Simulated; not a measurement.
# AlNi3 (Pm-3m): seeking the equilibrium cell

Where does the pressure of AlNi3 (Pm-3m) vanish?

Computed with an electronic-structure code (DFT PBE, scalar-relativistic, plane waves, PAW, unless a step's input says otherwise).

3 further runs of the same task are left out: 3 set aside as unsound or not needed.

**1. The structure to begin with**

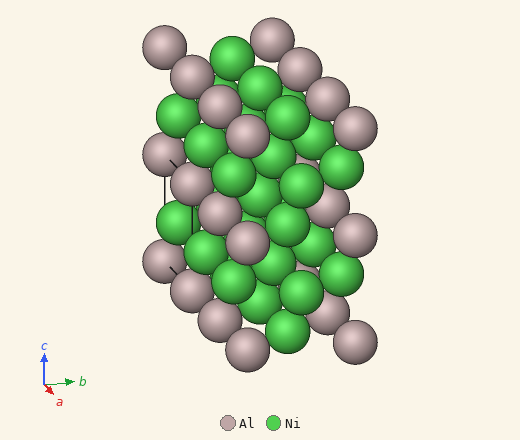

The starting structure, seen slightly off an axis (aluminium light grey, nickel green). 3×1×2 cells are drawn. Atoms on the faces are drawn again on the opposite ones.

Structure file:

```
Al Ni
1.0
     3.52305    0.00000    0.00000
     0.00000    3.52305    0.00000
     0.00000    0.00000    3.52305
Al Ni
1 3
Direct
  0.00000 0.00000 0.00000
  0.00000 0.50000 0.50000
  0.50000 0.00000 0.50000
  0.50000 0.50000 0.00000
```

Starting moments: Ni 0.80 μB.

**2. First run, at the start cell**

Contents of input.yaml:

```yaml
crystal:
  lattice:
    - [3.5230547267, 0.0, 0.0]
    - [0.0, 3.5230547267, 0.0]
    - [0.0, 0.0, 3.5230547267]
  atoms:
    - { symbol: Al, position: [0.0, 0.0, 0.0] }
    - { symbol: Ni, position: [0.0, 0.5, 0.5], spin: 0.8 }
    - { symbol: Ni, position: [0.5, 0.0, 0.5], spin: 0.8 }
    - { symbol: Ni, position: [0.5, 0.5, 0.0], spin: 0.8 }
basis:
  ecutwfc: 420
  ecutrho_ratio: 4
kpoints:
  mp_grid: { grid: [12, 12, 12] }
hamiltonian:
  xc: pbe
scf:
  occupations: { method: gaussian, width: 0.05 }
output:
  forces: true
  stress: true
  eigenvalues: true
  populations: true
magnetization:
  spin_polarized: true
```

Run with:

```sh
$ dft run input.yaml --threads 2 --pin off --max-ram 5120MiB --backend cpu --events-out ev --progress --plain --runs-dir out
```

Log, shortened:

```text
Warning: RAYON_NUM_THREADS=2 ignored (pool sized by the plan → 2); use --threads N
[...]
Pseudopotentials: kind: paw
Pseudopotential: Al, paw, valence charge 3, recommended cutoff 420 eV (normal), Al.paw
Pseudopotential: Ni, paw, valence charge 18, recommended cutoff 420 eV (normal), Ni.paw
Functional definition: PBE
[...]
Crystal: 4 atoms, lattice volume = 43.728 Å³
Basis set: ecut = 420 eV, 847 PW (Γ), exchange–correlation on 48×48×48 points (8 copies of the dense FFT grid, shifted against one another)
Bands: 36, of which v1, the nominal top of the filled ones, is band 29 counted from 1 (28 counted from 0)
Symmetry: 48 space group operations
Space group: Pm-3m (ITA 221), of the structure as read, at distance tolerance 3.5e-5 Å
Magnetic group: BNS 221.92 (UNI 1594), of the structure as read, at distance tolerance 3.5e-5 Å
k-points: 84 of 1728
[...]
Starting moments: Σ|m| = 2.4 μB on 3 of 4 sites
[...]
SCF iter   1: F=—  HF=-18055.590323 eV  |F-HF|=—  |Δ(HF+E_count)|=         —  Δρ=8.92e-2 (↑8.92e-2 ↓3.33e-2)  dr2=2.19e0  dr2_m=9.11e-1  M=0.970 μB ∫|m|=1.203 μB  β_m=0.30  ethr=3.10e-3  ⟨swp⟩=5.7  Hψ=21404  notcnv=0  defer=43
[...]
spin=Collinear: Kerker preconditioning applied to the charge; magnetization (m = ρ↑ − ρ↓) channel mixes plain (no charge-response kernel on spin).
[...]
SCF iter  12: F=-18058.357763 eV  HF=-18058.357763 eV  |F-HF|=1.09e-8  |Δ(HF+E_count)|=   1.48e-9  Δρ=4.21e-6 (↑2.42e-6 ↓4.21e-6)  dr2=1.29e-8  dr2_m=3.61e-10  M=0.739 μB ∫|m|=0.932 μB  ethr=1.61e-11  ⟨swp⟩=7.2  Hψ=24229  notcnv=0
[...]
SCF converged after 12 iterations
Magnetization: 0.7389 μB (28.8695 up, 28.1305 down)
Absolute magnetization: 0.9324 μB (∫|ρ↑−ρ↓|, with the PAW one-centre terms)
Spin contamination: 0.0090 ħ² per cell (⟨S²⟩ above its minimum at these occupations)
Per-site moments (μB) at R_I (Å): [(-0.017028402086041946, 1.0276100536931165), (0.2746430877552182, 1.0276100536931165), (0.27464308775521945, 1.0276100536931165), (0.2746430877552186, 1.0276100536931165)]
Free energy (F): -18058.357763 eV
[...]
E sigma→0 (E₀):  -18058.355946 eV
Entropy (-TS):   -0.003633 eV (-0.908 meV/atom)
Fermi energy:    16.487367 eV
[...]
--- Forces (eV/Å), atoms counted from 1 ---
  atom   1  Al    -0.00000000    -0.00000000     0.00000000
  atom   2  Ni     0.00000000     0.00000000    -0.00000000
  atom   3  Ni     0.00000000    -0.00000000    -0.00000000
  atom   4  Ni     0.00000000    -0.00000000     0.00000000
[...]
--- Stress (GPa, compression-positive) ---
        7.302716      -0.000000       0.000000
        0.000000       7.302716       0.000000
        0.000000       0.000000       7.302716
  P = ⅓ Tr σ = 7.3027 GPa (73.027 kbar)
--- Band table (eV; the first three rows and the last of 168) ---
[...]
--- Löwdin populations: 4 sites ---
  site symbol       q [e]    m [muB]
     0     Al      3.5495    -0.0458
     1     Ni     17.6263     0.2714
     2     Ni     17.6263     0.2714
     3     Ni     17.6263     0.2714
  spilling = 0.010027 (of n_electrons = 57.000000)
```

Wall time 12 s (2 threads of Arm Neoverse V1, shared host); peak memory 0.5 GiB.

In short: volume 10.932 Å³/atom, pressure 7.30 GPa, a metal on this mesh, moments in the atoms' spheres Ni 0.27 μB.

**3. A new volume, run 2**

Contents of input.yaml:

```yaml
crystal:
  lattice:
    - [3.5793242589, 0.0, 0.0]
    - [0.0, 3.5793242589, 0.0]
    - [0.0, 0.0, 3.5793242589]
  atoms:
    - { symbol: Al, position: [0.0, 0.0, 0.0] }
    - { symbol: Ni, position: [0.0, 0.5, 0.5], spin: 0.3 }
    - { symbol: Ni, position: [0.5, 0.0, 0.5], spin: 0.3 }
    - { symbol: Ni, position: [0.5, 0.5, 0.0], spin: 0.3 }
basis:
  ecutwfc: 420
  ecutrho_ratio: 4
kpoints:
  mp_grid: { grid: [12, 12, 12] }
hamiltonian:
  xc: pbe
scf:
  occupations: { method: gaussian, width: 0.05 }
output:
  forces: true
  stress: true
  eigenvalues: true
  populations: true
magnetization:
  spin_polarized: true
```

Run with:

```sh
$ dft run input.yaml --threads 2 --pin off --max-ram 5120MiB --backend cpu --events-out ev --progress --plain --runs-dir out
```

Log, shortened:

```text
Warning: RAYON_NUM_THREADS=2 ignored (pool sized by the plan → 2); use --threads N
[...]
[... 4 set-up lines as earlier in the session ...]
[...]
Crystal: 4 atoms, lattice volume = 45.857 Å³
Basis set: ecut = 420 eV, 895 PW (Γ), exchange–correlation on 48×48×48 points (8 copies of the dense FFT grid, shifted against one another)
Bands: 35, of which v1, the nominal top of the filled ones, is band 29 counted from 1 (28 counted from 0)
[... 1 set-up line as earlier in the session ...]
Space group: Pm-3m (ITA 221), of the structure as read, at distance tolerance 3.6e-5 Å
Magnetic group: BNS 221.92 (UNI 1594), of the structure as read, at distance tolerance 3.6e-5 Å
k-points: 84 of 1728
[...]
Starting moments: Σ|m| = 0.9 μB on 3 of 4 sites
[...]
Free energy (F): -18058.390939 eV
[...]
E sigma→0 (E₀):  -18058.389055 eV
Entropy (-TS):   -0.003769 eV (-0.942 meV/atom)
Fermi energy:    15.541638 eV
[...]
--- Forces (eV/Å), atoms counted from 1 ---
  atom   1  Al    -0.00000000     0.00000000    -0.00000000
  atom   2  Ni     0.00000000    -0.00000000     0.00000000
  atom   3  Ni     0.00000000    -0.00000000     0.00000000
  atom   4  Ni     0.00000000    -0.00000000    -0.00000000
[...]
--- Stress (GPa, compression-positive) ---
       -1.902422       0.000000       0.000000
        0.000000      -1.902422       0.000000
        0.000000       0.000000      -1.902422
  P = ⅓ Tr σ = -1.9024 GPa (-19.024 kbar)
--- Band table (eV; the first three rows and the last of 168) ---
[...]
--- Löwdin populations: 4 sites ---
  site symbol       q [e]    m [muB]
     0     Al      3.5622    -0.0486
     1     Ni     17.6217     0.2794
     2     Ni     17.6217     0.2794
     3     Ni     17.6217     0.2794
  spilling = 0.010050 (of n_electrons = 57.000000)
```

It took 13 s on 2 threads of Arm Neoverse V1, shared host; peak memory 0.51 GiB.

In short: volume 11.464 Å³/atom, pressure -1.90 GPa, no gap, moments in the atoms' spheres Ni 0.28 μB.

**4. Volume adjusted, run 3**

Contents of input.yaml:

```yaml
crystal:
  lattice:
    - [3.566589206, 0.0, 0.0]
    - [0.0, 3.566589206, 0.0]
    - [0.0, 0.0, 3.566589206]
  atoms:
    - { symbol: Al, position: [0.0, 0.0, 0.0] }
    - { symbol: Ni, position: [0.0, 0.5, 0.5], spin: 0.31 }
    - { symbol: Ni, position: [0.5, 0.0, 0.5], spin: 0.31 }
    - { symbol: Ni, position: [0.5, 0.5, 0.0], spin: 0.31 }
basis:
  ecutwfc: 420
  ecutrho_ratio: 4
kpoints:
  mp_grid: { grid: [12, 12, 12] }
hamiltonian:
  xc: pbe
scf:
  occupations: { method: gaussian, width: 0.05 }
output:
  forces: true
  stress: true
  eigenvalues: true
  populations: true
magnetization:
  spin_polarized: true
```

Run with:

```sh
$ dft run input.yaml --threads 2 --pin off --max-ram 5120MiB --backend cpu --events-out ev --progress --plain --runs-dir out
```

Log, shortened:

```text
Warning: RAYON_NUM_THREADS=2 ignored (pool sized by the plan → 2); use --threads N
[...]
[... 4 set-up lines as earlier in the session ...]
[...]
Crystal: 4 atoms, lattice volume = 45.369 Å³
Basis set: ecut = 420 eV, 895 PW (Γ), exchange–correlation on 48×48×48 points (8 copies of the dense FFT grid, shifted against one another)
Bands: 35, of which v1, the nominal top of the filled ones, is band 29 counted from 1 (28 counted from 0)
[... 2 set-up lines as earlier in the session ...]
Magnetic group: BNS 221.92 (UNI 1594), of the structure as read, at distance tolerance 3.6e-5 Å
k-points: 84 of 1728
[...]
Starting moments: Σ|m| = 0.93 μB on 3 of 4 sites
[...]
Free energy (F): -18058.393868 eV
[...]
E sigma→0 (E₀):  -18058.392004 eV
Entropy (-TS):   -0.003729 eV (-0.932 meV/atom)
Fermi energy:    15.750485 eV
[...]
--- Forces (eV/Å), atoms counted from 1 ---
  atom   1  Al    -0.00000000     0.00000000     0.00000000
  atom   2  Ni     0.00000000    -0.00000000     0.00000000
  atom   3  Ni     0.00000000    -0.00000000     0.00000000
  atom   4  Ni     0.00000000    -0.00000000     0.00000000
[...]
--- Stress (GPa, compression-positive) ---
       -0.002078       0.000000       0.000000
        0.000000      -0.002078       0.000000
        0.000000       0.000000      -0.002078
  P = ⅓ Tr σ = -0.0021 GPa (-0.021 kbar)
--- Band table (eV; the first three rows and the last of 168) ---
[...]
--- Löwdin populations: 4 sites ---
  site symbol       q [e]    m [muB]
     0     Al      3.5594    -0.0479
     1     Ni     17.6227     0.2776
     2     Ni     17.6227     0.2776
     3     Ni     17.6227     0.2776
  spilling = 0.010046 (of n_electrons = 57.000000)
```

It took 14 s on 2 threads of Arm Neoverse V1, shared host; peak memory 0.51 GiB.

In short: volume 11.342 Å³/atom, pressure 0.00 GPa, metallic, moments in the atoms' spheres Ni 0.28 μB.

**5. The runs together**

```tsv
run	functional	volume (Å³/atom)	pressure (GPa)	energy from the first of its functional (meV/atom)	k mesh
1	PBE	10.932	7.30	0.0	12×12×12
2	PBE	11.464	-1.90	-8.3	12×12×12
3	PBE	11.342	0.00	-9.0	12×12×12
```

**6. Summary of results**

| quantity | value |
| --- | --- |
| volume | 11.342 Å³/atom |
| pressure | 0.00 GPa |
| conventional cell | a = 3.567 Å, b = 3.567 Å, c = 3.567 Å, α = 90.00°, β = 90.00°, γ = 90.00° |
| gap on the mesh | none (metal) |
| moments in the spheres | Ni 0.28 μB |

What this shows: The volume went from 10.93 to 11.34 Å³/atom (+3.8 %), where 0.00 GPa is left. Only the order of the starting moments is followed; others weren't tried in this session.
